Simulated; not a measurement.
## Charge state −1 of H_O in CaO (Fm-3m)

Wanted: the geometry of H_O at charge −1 in CaO (Fm-3m), and the states that it brings. We take a cell of 54 host atoms with 1 O taken out and 1 H put in.

Method: plane-wave PAW DFT, r2SCAN and PBEsol; relaxation and single points of a defect supercell at fixed charge in a uniform background.

### 1. The structure

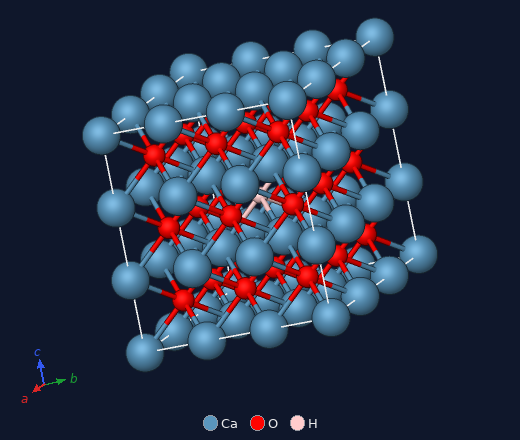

The starting structure, seen slightly off an axis (calcium blue, oxygen red, hydrogen pink). Bonds to atoms that aren't drawn are left out. Some periodic images of atoms are drawn too.

The cell holds 54 atoms: 27 Ca, 26 O and 1 H. Cell: a = 10.173 Å, b = 10.173 Å, c = 10.173 Å, α = 60.0°, β = 60.0°, γ = 60.0°. It derives from CaO (space group Fm-3m). Nearest the centre at fractional (0.500, 0.500, 0.500): H28 at 0.00 Å, Ca51 at 2.40 Å, Ca47 at 2.40 Å, Ca35 at 2.40 Å, Ca45 at 2.40 Å, Ca29 at 2.40 Å, Ca33 at 2.40 Å, O22 at 3.39 Å. The cell carries charge −1.

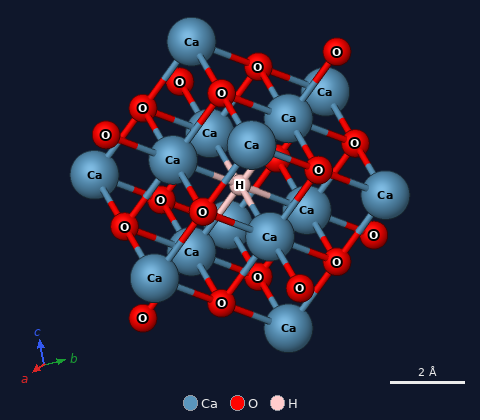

The atoms within 5 Å of the centre.

The host's dielectric constants go in as inputs: 3.85 for the electrons alone, 16.67 with the ions, computed on the host (DFPT, PBEsol, on the r2SCAN cell), and a cell off the functional's own equilibrium shifts the ionic part.

The cell's shortest repeat is 10.2 Å.

The total moment is held at 2 μB.

### 2. Relaxing the atoms, r2SCAN

Random displacements of about 0.05 Å break the site symmetry at the start, so that the relaxation can reach a distorted minimum if there is one. Forces are taken at one point at (¼, ¼, ¼). The cell holds 1 electron more than the neutral one, with a uniform background that keeps it neutral on the whole. The moment is locked at 2 μB to get this spin state; other moments, where tried, are runs of their own.

The input, qm1_M2.relax/input.yaml:

```yaml
crystal:
  lattice:
    - [0.0, 7.19307716, 7.19307716]
    - [7.19307716, 0.0, 7.19307716]
    - [7.19307716, 7.19307716, 0.0]
  atoms:
    - { symbol: Ca, position: [0.0, 0.0, 0.0] }
    - { symbol: O, position: [0.16666667, 0.16666667, 0.16666667] }
    - { symbol: Ca, position: [0.0, 0.0, 0.33333333] }
    - { symbol: O, position: [0.16666667, 0.16666667, 0.5] }
    - { symbol: Ca, position: [0.0, 0.0, 0.66666667] }
    - { symbol: O, position: [0.16666667, 0.16666667, 0.83333333] }
    - { symbol: Ca, position: [0.0, 0.33333333, 0.0] }
    - { symbol: O, position: [0.16666667, 0.5, 0.16666667] }
    - { symbol: Ca, position: [0.0, 0.33333333, 0.33333333] }
    - { symbol: O, position: [0.16666667, 0.5, 0.5] }
    - { symbol: Ca, position: [0.0, 0.33333333, 0.66666667] }
    - { symbol: O, position: [0.16666667, 0.5, 0.83333333] }
    - { symbol: Ca, position: [0.0, 0.66666667, 0.0] }
    - { symbol: O, position: [0.16666667, 0.83333333, 0.16666667] }
    - { symbol: Ca, position: [0.0, 0.66666667, 0.33333333] }
    - { symbol: O, position: [0.16666667, 0.83333333, 0.5] }
    - { symbol: Ca, position: [0.0, 0.66666667, 0.66666667] }
    - { symbol: O, position: [0.16666667, 0.83333333, 0.83333333] }
    - { symbol: Ca, position: [0.33333333, 0.0, 0.0] }
    - { symbol: O, position: [0.5, 0.16666667, 0.16666667] }
    - { symbol: Ca, position: [0.33333333, 0.0, 0.33333333] }
    - { symbol: O, position: [0.5, 0.16666667, 0.5] }
    - { symbol: Ca, position: [0.33333333, 0.0, 0.66666667] }
    - { symbol: O, position: [0.5, 0.16666667, 0.83333333] }
    - { symbol: Ca, position: [0.33333333, 0.33333333, 0.0] }
    - { symbol: O, position: [0.5, 0.5, 0.16666667] }
    - { symbol: Ca, position: [0.33333333, 0.33333333, 0.33333333] }
    - { symbol: H, position: [0.5, 0.5, 0.5] }
    - { symbol: Ca, position: [0.33333333, 0.33333333, 0.66666667] }
    - { symbol: O, position: [0.5, 0.5, 0.83333333] }
    - { symbol: Ca, position: [0.33333333, 0.66666667, 0.0] }
    - { symbol: O, position: [0.5, 0.83333333, 0.16666667] }
    - { symbol: Ca, position: [0.33333333, 0.66666667, 0.33333333] }
    - { symbol: O, position: [0.5, 0.83333333, 0.5] }
    - { symbol: Ca, position: [0.33333333, 0.66666667, 0.66666667] }
    - { symbol: O, position: [0.5, 0.83333333, 0.83333333] }
    - { symbol: Ca, position: [0.66666667, 0.0, 0.0] }
    - { symbol: O, position: [0.83333333, 0.16666667, 0.16666667] }
    - { symbol: Ca, position: [0.66666667, 0.0, 0.33333333] }
    - { symbol: O, position: [0.83333333, 0.16666667, 0.5] }
    - { symbol: Ca, position: [0.66666667, 0.0, 0.66666667] }
    - { symbol: O, position: [0.83333333, 0.16666667, 0.83333333] }
    - { symbol: Ca, position: [0.66666667, 0.33333333, 0.0] }
    - { symbol: O, position: [0.83333333, 0.5, 0.16666667] }
    - { symbol: Ca, position: [0.66666667, 0.33333333, 0.33333333] }
    - { symbol: O, position: [0.83333333, 0.5, 0.5] }
    - { symbol: Ca, position: [0.66666667, 0.33333333, 0.66666667] }
    - { symbol: O, position: [0.83333333, 0.5, 0.83333333] }
    - { symbol: Ca, position: [0.66666667, 0.66666667, 0.0] }
    - { symbol: O, position: [0.83333333, 0.83333333, 0.16666667] }
    - { symbol: Ca, position: [0.66666667, 0.66666667, 0.33333333] }
    - { symbol: O, position: [0.83333333, 0.83333333, 0.5] }
    - { symbol: Ca, position: [0.66666667, 0.66666667, 0.66666667] }
    - { symbol: O, position: [0.83333333, 0.83333333, 0.83333333] }
  host:
    repeats: [3, 3, 3]
    atoms:
      - { symbol: Ca, position: [0.0, 0.0, 0.0] }
      - { symbol: O, position: [0.5, 0.5, 0.5] }
total_charge: -1
basis:
  ecutwfc: 500
  xc_grid: 2
hamiltonian:
  xc: r2scan
  pseudopotentials: { kind: paw, paw: { folder: soft_1 } }
kpoints:
  mp_grid: { grid: [1, 1, 1], shift: [0.25, 0.25, 0.25] }
magnetization:
  spin_polarized: true
  initial_magnetization: 2
  spin_locking: { lock_magnetization: hard }
scf:
  occupations: { method: fixed }
  max_iter: 100
output:
  forces: true
  charged_corrections:
    epsilon: 3.85
    static_epsilon: 16.67
    defect_position: [0.5, 0.5, 0.5]
relax:
  f_tol: 0.02
  max_steps: 80
  random_displacement: { amplitude: 0.05, seed: 1968 }
checkpoint:
  write: "../qm1_M2.relax.run"
  compress: false
  write_wavefunctions: true
  write_every: 100000
```

Command:

```bash
> dft run input.yaml --threads 4 --pin off --max-ram 15073MiB --backend cpu --events-out ev --progress --plain --runs-dir out
```

Numbers of over 12 decimals in the logs are rounded to 6 here.

What it wrote:

```text
[... repeated set-up lines and file paths are left out, and long positions are rounded to six places ...]
Warning: This run holds its total moment fixed (magnetization.spin_locking.lock_magnetization: hard) and mixes its density by anderson or broyden (scf.mixing.algorithm, typed or taken by auto). [...]
Engine: dft, aarch64-unknown-linux-gnu
Pseudopotentials: kind: paw
Pseudopotential: Ca, paw, valence charge 10, recommended cutoff 500 eV (meta_gga), soft_1/Ca.paw
Pseudopotential: O, paw, valence charge 6, recommended cutoff 500 eV (meta_gga), soft_1/O.paw
Pseudopotential: H, paw, valence charge 1, recommended cutoff 500 eV (meta_gga), soft_1/H.paw
Functional definition: r2SCAN
  parameter k0 = 0.174
  parameter k1 = 0.065
  parameter a1 = 4.9479
  exchange = r2scan_x(k0 = k0, k1 = k1, a1 = a1)
  correlation = r2scan_c
Crystal: 54 atoms, lattice volume = 744.345 Å³
Basis set: ecut = 500 eV, 18883 PW (Γ), exchange–correlation on 150×150×150 points (8 copies of the dense FFT grid, shifted against one another)
Bands: 269, of which v1, the nominal top of the filled ones, is band 214 counted from 1 (213 counted from 0)
Symmetry: 1 space group operations
k-points: 1
Non-local potential: Ca, projectors of the file, l = 0: 3, l = 1: 2, l = 2: 2
Non-local potential: O, projectors of the file, l = 0: 2, l = 1: 2, l = 2: 1
Non-local potential: H, projectors of the file, l = 0: 2, l = 1: 1
PAW form: soft (Blöchl's): semilocal exchange-correlation on the pseudo side does not see the compensation charge
PAW frozen core: Ca, regenerated for the run's functional (the file was generated under x = pbe(κ = 0.804, μ = 0.219515), c = pbe(β = 0.066725))
PAW frozen core: O, regenerated for the run's functional (the file was generated under x = pbe(κ = 0.804, μ = 0.219515), c = pbe(β = 0.066725))
PAW one-centre angular grid: Ca, 302 points (default); XC on 160 Gauss nodes
PAW one-centre angular grid: O, 302 points (default); XC on 160 Gauss nodes
PAW one-centre angular grid: H, 302 points (default); XC on 160 Gauss nodes
Initial density: superposition of atomic densities (chi_scale 0.1, normalization cell, long waves kept (reshape's long-wave potential 0.31 eV rms))
Starting moments: Σ|m| = 2 μB on 54 of 54 sites
Initial wavefunctions: pseudopotential atomic-orbital guess
Functional: x = r2scan, c = r2scan; τ floored in thin density (d = 2e-4 eV/Å³)
SCF iter   1: F=—  HF=-64076.904631 eV  |F-HF|=—  |Δ(HF+E_count)|=         —  Δρ=4.81e-2 (↑4.81e-2 ↓4.66e-2)  dr2=6.57e1  dr2_τ=3.30e-1  dr2_m=8.80e-2  M=2.000 μB ∫|m|=2.025 μB  β_m=1.20  ethr=3.10e-3  ⟨swp⟩=12.0  Hψ=2892  notcnv=0  defer=100
preconditioner: auto → Resta (q_TF=auto, 2.488 Å⁻¹)  ε∞=3.1  [insulator: Δε(μ)=0.037 eV  Ē_g=18.287 eV  n_scr=180 (ndim 8)  ℏωp=26.3 eV  f_vac=0.000  ε∞_Penn≈3.1]
spin=Collinear: Resta preconditioning applied to the charge; magnetization (m = ρ↑ − ρ↓) channel mixes plain (no charge-response kernel on spin).
SCF iter   2: F=—  HF=-64069.203871 eV  |F-HF|=—  |Δ(HF+E_count)|=    7.70e0  Δρ=1.85e-2 (↑1.83e-2 ↓1.85e-2)  dr2=1.21e1  dr2_τ=2.49e-1  dr2_m=6.89e-3  M=2.000 μB ∫|m|=2.070 μB  β_m=1.20  ethr=3.10e-3  ⟨swp⟩=6.0  Hψ=1212  notcnv=0  defer=105  κ⁻¹=1.0e0(r=1)
SCF iter   3: F=—  HF=-64068.861807 eV  |F-HF|=—  |Δ(HF+E_count)|=   3.42e-1  Δρ=1.16e-2 (↑1.16e-2 ↓1.15e-2)  dr2=4.29e0  dr2_τ=4.93e-2  dr2_m=1.22e-2  M=2.000 μB ∫|m|=2.098 μB  β_m=1.20  ethr=2.82e-3  ⟨swp⟩=4.0  Hψ=763  notcnv=0  defer=106  κ⁻¹=5.0e-2(r=2)
SCF iter   4: F=—  HF=-64070.158428 eV  |F-HF|=—  |Δ(HF+E_count)|=    1.30e0  Δρ=6.36e-3 (↑6.32e-3 ↓6.36e-3)  dr2=1.46e0  dr2_τ=1.39e-2  dr2_m=4.46e-3  M=2.000 μB ∫|m|=2.161 μB  β_m=1.20  ethr=1.00e-3  ⟨swp⟩=6.0  Hψ=1153  notcnv=0  defer=106  κ⁻¹=7.1e-3(r=3)
SCF iter   5: F=—  HF=-64070.426907 eV  |F-HF|=—  |Δ(HF+E_count)|=   2.68e-1  Δρ=3.54e-3 (↑3.37e-3 ↓3.54e-3)  dr2=2.75e-1  dr2_τ=5.25e-3  dr2_m=4.12e-3  M=2.000 μB ∫|m|=2.250 μB  β_m=1.20  ethr=3.40e-4  ⟨swp⟩=6.0  Hψ=773  notcnv=0  defer=107  κ⁻¹=4.2e-3(r=4)
SCF iter   6: F=—  HF=-64070.550087 eV  |F-HF|=—  |Δ(HF+E_count)|=   1.23e-1  Δρ=1.74e-3 (↑1.74e-3 ↓1.74e-3)  dr2=8.24e-2  dr2_τ=1.19e-3  dr2_m=7.81e-4  M=2.000 μB ∫|m|=2.250 μB  β_m=1.20  ethr=6.43e-5  ⟨swp⟩=6.0  Hψ=963  notcnv=0  defer=106  κ⁻¹=6.0e-4(r=5)
SCF iter   7: F=—  HF=-64070.558074 eV  |F-HF|=—  |Δ(HF+E_count)|=   7.99e-3  Δρ=1.05e-3 (↑1.05e-3 ↓1.05e-3)  dr2=2.76e-2  dr2_τ=4.46e-4  dr2_m=1.68e-4  M=2.000 μB ∫|m|=2.233 μB  β_m=1.20  ethr=1.93e-5  ⟨swp⟩=5.0  Hψ=621  notcnv=0  defer=106  κ⁻¹=2.7e-4(r=6)
SCF iter   8: F=—  HF=-64070.565358 eV  |F-HF|=—  |Δ(HF+E_count)|=   7.28e-3  Δρ=4.09e-4 (↑4.09e-4 ↓3.84e-4)  dr2=8.61e-3  dr2_τ=7.38e-5  dr2_m=2.42e-4  M=2.000 μB ∫|m|=2.230 μB  β_m=1.20  ethr=6.45e-6  ⟨swp⟩=4.5  Hψ=900  notcnv=0  defer=106  κ⁻¹=6.0e-5(r=7)
SCF iter   9: F=—  HF=-64070.567705 eV  |F-HF|=—  |Δ(HF+E_count)|=   2.35e-3  Δρ=1.91e-4 (↑1.90e-4 ↓1.91e-4)  dr2=1.44e-3  dr2_τ=1.95e-5  dr2_m=3.77e-5  M=2.000 μB ∫|m|=2.234 μB  β_m=1.20  ethr=2.01e-6  ⟨swp⟩=4.0  Hψ=895  notcnv=0  defer=106  κ⁻¹=1.5e-5(r=8)
SCF iter  10: F=—  HF=-64070.568070 eV  |F-HF|=—  |Δ(HF+E_count)|=   3.65e-4  Δρ=1.15e-4 (↑1.14e-4 ↓1.15e-4)  dr2=2.51e-4  dr2_τ=7.25e-6  dr2_m=1.77e-6  M=2.000 μB ∫|m|=2.234 μB  β_m=1.20  ethr=3.36e-7  ⟨swp⟩=3.5  Hψ=677  notcnv=0  defer=106  κ⁻¹=2.2e-5(r=8)
SCF iter  11: F=—  HF=-64070.568187 eV  |F-HF|=—  |Δ(HF+E_count)|=   1.17e-4  Δρ=6.41e-5 (↑6.41e-5 ↓6.37e-5)  dr2=7.11e-5  dr2_τ=2.06e-6  dr2_m=6.39e-7  M=2.000 μB ∫|m|=2.233 μB  β_m=1.20  ethr=5.88e-8  ⟨swp⟩=2.5  Hψ=765  notcnv=0  defer=106  κ⁻¹=1.6e-5(r=8)
SCF iter  12: F=—  HF=-64070.568226 eV  |F-HF|=—  |Δ(HF+E_count)|=   3.90e-5  Δρ=2.59e-5 (↑2.59e-5 ↓2.33e-5)  dr2=1.74e-5  dr2_τ=2.16e-7  dr2_m=4.03e-7  M=2.000 μB ∫|m|=2.232 μB  β_m=1.20  ethr=1.66e-8  ⟨swp⟩=3.5  Hψ=880  notcnv=0  defer=106  κ⁻¹=7.8e-6(r=8)
SCF iter  13: F=—  HF=-64070.568231 eV  |F-HF|=—  |Δ(HF+E_count)|=   5.14e-6  Δρ=1.74e-5 (↑1.74e-5 ↓1.39e-5)  dr2=9.33e-6  dr2_τ=6.64e-8  dr2_m=8.00e-8  M=2.000 μB ∫|m|=2.232 μB  β_m=1.20  ethr=2.34e-9  ⟨swp⟩=4.0  Hψ=1406  notcnv=0  κ⁻¹=6.9e-6(r=8)
SCF iter  14: F=-64070.568233 eV  HF=-64070.568233 eV  |F-HF|=2.51e-7  |Δ(HF+E_count)|=   1.53e-6  Δρ=1.11e-5 (↑1.11e-5 ↓1.01e-5)  dr2=4.00e-6  dr2_τ=3.98e-8  dr2_m=2.61e-8  M=2.000 μB ∫|m|=2.231 μB  ethr=2.18e-9  ⟨swp⟩=4.0  Hψ=1351  notcnv=0
SCF 1 converged in 14 iterations: F = -64070.568233 eV  dr2 = 4.00e-6
  greatest PAW one-centre occupation: 0.995 electrons in one spin orbital (limit 2), on the Ca atom at site 36 (counted from 0), in its partial waves of l = 0
[...]
SCF iter   5: F=—  HF=-64071.405642 eV  |F-HF|=—  |Δ(HF+E_count)|=   1.45e-3  Δρ=1.45e-5 (↑1.29e-5 ↓1.45e-5)  dr2=5.75e-6  dr2_τ=8.01e-8  dr2_m=1.05e-7  M=2.000 μB ∫|m|=2.259 μB  β_m=1.20  ethr=2.17e-8  ⟨swp⟩=2.5  Hψ=784  notcnv=0  defer=94  κ⁻¹=8.7e-4(r=4)
SCF iter   6: F=—  HF=-64071.405643 eV  |F-HF|=—  |Δ(HF+E_count)|=   1.52e-6  Δρ=6.99e-6 (↑6.99e-6 ↓6.64e-6)  dr2=1.19e-6  dr2_τ=1.50e-8  dr2_m=3.70e-8  M=2.000 μB ∫|m|=2.259 μB  β_m=1.20  ethr=1.34e-9  ⟨swp⟩=3.0  Hψ=902  notcnv=0  defer=94  κ⁻¹=3.3e-4(r=5)
SCF iter   7: F=—  HF=-64071.405644 eV  |F-HF|=—  |Δ(HF+E_count)|=   6.15e-7  Δρ=4.12e-6 (↑4.06e-6 ↓4.12e-6)  dr2=3.75e-7  dr2_τ=5.64e-9  dr2_m=1.24e-8  M=2.000 μB ∫|m|=2.259 μB  β_m=1.20  ethr=2.78e-10  ⟨swp⟩=2.5  Hψ=921  notcnv=0  defer=94  κ⁻¹=2.4e-4(r=6)
SCF iter   8: F=—  HF=-64071.405644 eV  |F-HF|=—  |Δ(HF+E_count)|=   3.14e-7  Δρ=1.75e-6 (↑1.56e-6 ↓1.75e-6)  dr2=4.30e-8  dr2_τ=1.32e-9  dr2_m=3.10e-9  M=2.000 μB ∫|m|=2.259 μB  β_m=1.20  ethr=2.34e-11  ⟨swp⟩=2.0  Hψ=1427  notcnv=0  κ⁻¹=4.8e-5(r=7)
SCF iter   9: F=—  HF=-64071.405644 eV  |F-HF|=—  |Δ(HF+E_count)|=   3.99e-8  Δρ=1.05e-6 (↑1.05e-6 ↓7.98e-7)  dr2=1.78e-8  dr2_τ=3.99e-10  dr2_m=9.88e-10  M=2.000 μB ∫|m|=2.259 μB  β_m=1.20  ethr=1.01e-11  ⟨swp⟩=3.0  Hψ=1245  notcnv=0  κ⁻¹=7.2e-6(r=8)
SCF iter  10: F=—  HF=-64071.405644 eV  |F-HF|=—  |Δ(HF+E_count)|=   1.18e-8  Δρ=7.46e-7 (↑7.46e-7 ↓5.79e-7)  dr2=1.04e-8  dr2_τ=2.05e-10  dr2_m=4.32e-10  M=2.000 μB ∫|m|=2.259 μB  β_m=1.20  ethr=4.17e-12  ⟨swp⟩=2.5  Hψ=975  notcnv=0  κ⁻¹=1.4e-5(r=8)
SCF iter  11: F=-64071.405644 eV  HF=-64071.405644 eV  |F-HF|=2.62e-10  |Δ(HF+E_count)|=   6.83e-9  Δρ=3.42e-7 (↑3.42e-7 ↓3.18e-7)  dr2=2.92e-9  dr2_τ=4.56e-11  dr2_m=3.94e-11  M=2.000 μB ∫|m|=2.259 μB  ethr=2.43e-12  ⟨swp⟩=2.5  Hψ=976  notcnv=0
SCF 12 converged in 11 iterations: F = -64071.405644 eV  dr2 = 2.92e-9
relax step  12: F+E_penalty+E_count = -64071.40564406 eV  Δ(F+E_penalty+E_count) = -1.690e-5 eV  max|allowed force component| = 8.564e-3 eV/Å  Δτ_max = 0.0026 Å  (11 SCF iters, accepted)
NSCF: frozen V_eff on 1 k-points
the band table was solved once a step of the walk had ended and its energy, with any forces and stress, was formed, with the checks that follow a solve (2431 applications of the Hamiltonian). They found nothing against the state; [...]
iter 1 solved again at ethr=1.00e-12 eV; its pass at ethr=3.10e-3 eV (dr2=2.93e-9 eV) is discarded
SCF iter   1: F=—  HF=-64071.405644 eV  |F-HF|=—  |Δ(HF+E_count)|=         —  Δρ=3.44e-7 (↑3.44e-7 ↓3.16e-7)  dr2=2.92e-9  dr2_τ=4.60e-11  dr2_m=4.24e-11  M=2.000 μB ∫|m|=2.259 μB  β_m=1.20  ethr=1.00e-12  ⟨swp⟩=2.0  Hψ=1915  notcnv=0
SCF iter   2: F=-64071.405644 eV  HF=-64071.405644 eV  |F-HF|=2.26e-10  |Δ(HF+E_count)|=  2.55e-10  Δρ=2.69e-7 (↑2.69e-7 ↓2.45e-7)  dr2=1.97e-9  dr2_τ=2.35e-11  dr2_m=4.38e-12  M=2.000 μB ∫|m|=2.259 μB  ethr=1.00e-12  ⟨swp⟩=2.0  Hψ=764  notcnv=0
SCF 13 converged in 2 iterations: F = -64071.405644 eV  dr2 = 1.97e-9
NSCF: frozen V_eff on 1 k-points
the band table was solved once a step of the walk had ended and its energy, with any forces and stress, was formed, with the checks that follow a solve (1735 applications of the Hamiltonian). They found nothing against the state; [...]
SCF converged after 2 iterations
Stability not checked: this state was not tested for a lower state beside it, because the mixer in use, unlike msr1, does not test its closes by its own steps (another_mixer; see scf.mixing.algorithm and scf.lower_state_search)
Magnetization: 2.0000 μB (215.0000 up, 213.0000 down)
Absolute magnetization: 2.2611 μB (∫|ρ↑−ρ↓|, with the PAW one-centre terms)
Spin contamination: 0.0011 ħ² per cell (⟨S²⟩ above its minimum at these occupations)
Per-site moments (μB) at R_I (Å): [(0.037013, 0.989024), (-0.00177668, 0.986910), (0.029325, 0.988371), [... 51 left out ...]
Free energy (F): -64071.405644 eV
Harris-Foulkes:  -64071.405644 eV  (|F-HF|=2.26e-10)
Internal energy: -64071.405644 eV  (E = F + TS)
E sigma→0 (E₀):  -64071.405644 eV
Fermi energy:    11.944968 (↑ 11.944968, ↓ 7.217914) eV
--- Per-component energies (eV) ---
  E_band       = -3055.632521
  E_kinetic    = 11391.280409
  E_local      = -24141.455467  (includes V_loc(G=0)·N_el)
  E_nonlocal   = 3766.646976
  E_hartree    = 8064.804248
  E_xc         = -5351.055437
  E_vxc        = -7617.871904  (∫ρ·V_xc dr)
  E_paw        = -27804.707807  (= ΣΔE_a)
  E_vpaw       = -3050.632038  (= ΣTr[D̂ρ^β])
  E_aug_tail   = 0.006845  (compensation charges beyond the density's cutoff)
  E_vtau       = 466.784158  (kinetic-family band-sum trace: ∫τ·v_τ [+ j·A + Jᵃ·Aᵃ] dr)
  E_ewald      = -29990.136971
  E_core_change = -6.788439  (= ΣΔE_core)
  E_smearing   = -0.000000  (= −TS)
  E_closure    = -0.000000  (closes the sum)
  E_deformation_potential = -19.228281  (in the stress; not in F)
  Σ components = -64071.405644   (vs F -64071.405644, Δ=0.00e0)
--- Forces (eV/Å), atoms counted from 1 ---
  atom   1  Ca    -0.00059432     0.00016039    -0.00025995
  atom   2  O     -0.00305669     0.00097397    -0.00228890
  [... 9 atoms left out ...]
  atom  12  O      0.00037189    -0.00018244     0.00180509
  [... 15 atoms left out ...]
  atom  28  H      0.00002249     0.00031420    -0.00042616
  atom  29  Ca    -0.00497078     0.00347427     0.00185047
  atom  30  O      0.00713282    -0.00090426     0.00146872
  [... 1 atom left out ...]
  atom  32  O     -0.00507238     0.00040565    -0.00002675
  atom  33  Ca     0.00733645    -0.00140987     0.00248024
  [... 1 atom left out ...]
  atom  35  Ca    -0.00642825    -0.00468027     0.00397030
  [... 9 atoms left out ...]
  atom  45  Ca     0.00147718     0.00111322    -0.00002879
  [... 1 atom left out ...]
  atom  47  Ca    -0.00726697     0.00304327    -0.00583815
  [... 3 atoms left out ...]
  atom  51  Ca    -0.00173087     0.00144523    -0.00287020
  [... 3 atoms left out ...]
  max |Σ_I F_I| component: 2.35e-2 eV/Å
--- Charged-cell corrections in eV (Makov–Payne, q = -1.000 e, ε = 16.670) ---
  F (periodic)     = -64071.405644  (uncorrected; the corrections below are reported, never added to it)
  E_corr1          = +0.137647  (monopole, q²α_M/2εL)
  F Makov-Payne    = -64071.267997  (F + E_corr1; no measured alignment; for a localised charge, not one spread in a band: unchecked)
  no potential alignment in this run, which stands beside a crystal: run the host's input off dft write-host-input, and read the two finished runs by dft place-levels (neither reads a slab, a wire or a sheet, whose cell leaves a vacuum)
--- Band table (eV) ---
  k-point 0 ↑: bands = ["-31.7137", "-31.6964", "-31.6801", "-31.6761", [... 261 left out ...] "15.7476", "15.7653", "15.8187", "15.8318"]
  k-point 0 ↓: bands = ["-31.6644", "-31.6465", "-31.6308", "-31.6265", [... 261 left out ...] "15.8323", "15.8345", "15.8938", "15.8949"]
--- Relaxed structure (12 steps of the walk, 12 accepted, 0 SCFs on fresh bases) ---
  F+E_penalty+E_count = -64071.40564406 eV   max|allowed force component| = 8.564e-3 eV/Å
  atoms:
    - { symbol: Ca, position: [0.000182, -0.000280, -2.9597331005870128e-5] }
    - { symbol: O, position: [0.166831, 0.166605, 0.166697] }
    [... 9 atoms left out ...]
    - { symbol: O, position: [0.168646, 0.500120, 0.830937] }
    [... 15 atoms left out ...]
    - { symbol: H, position: [0.500192, 0.499736, 0.499968] }
    - { symbol: Ca, position: [0.326348, 0.326464, 0.673364] }
    - { symbol: O, position: [0.500536, 0.499643, 0.831250] }
    [... 1 atom left out ...]
    - { symbol: O, position: [0.499609, 0.831196, 0.169323] }
    - { symbol: Ca, position: [0.327526, 0.672083, 0.326580] }
    [... 1 atom left out ...]
    - { symbol: Ca, position: [0.327386, 0.672514, 0.673691] }
    [... 9 atoms left out ...]
    - { symbol: Ca, position: [0.672774, 0.326741, 0.326692] }
    [... 1 atom left out ...]
    - { symbol: Ca, position: [0.673016, 0.327556, 0.673022] }
    [... 3 atoms left out ...]
    - { symbol: Ca, position: [0.673585, 0.673411, 0.326620] }
    [... 3 atoms left out ...]
```

It took 8.1 min on 4 threads of Arm Neoverse V1, shared host; peak memory 3.2 GiB.

[end of part 1 of 2]

[Logs are printed without paths, hosts, clocks, repeated set-up lines and the standing remarks that a program may print on its own settings, such as how far it seeks lower states.]

[Hosts, paths, dates, database ids (printed as entryN), source tags and the programs' standing remarks are cut or masked in the printed files.]

[A defect's name tells the site on which it was built; relaxed atoms can leave that site.]

[For some hosts the program warned that the k-mesh of the response run may be too coarse for force constants and the static dielectric constant; such warnings are not shown here.]
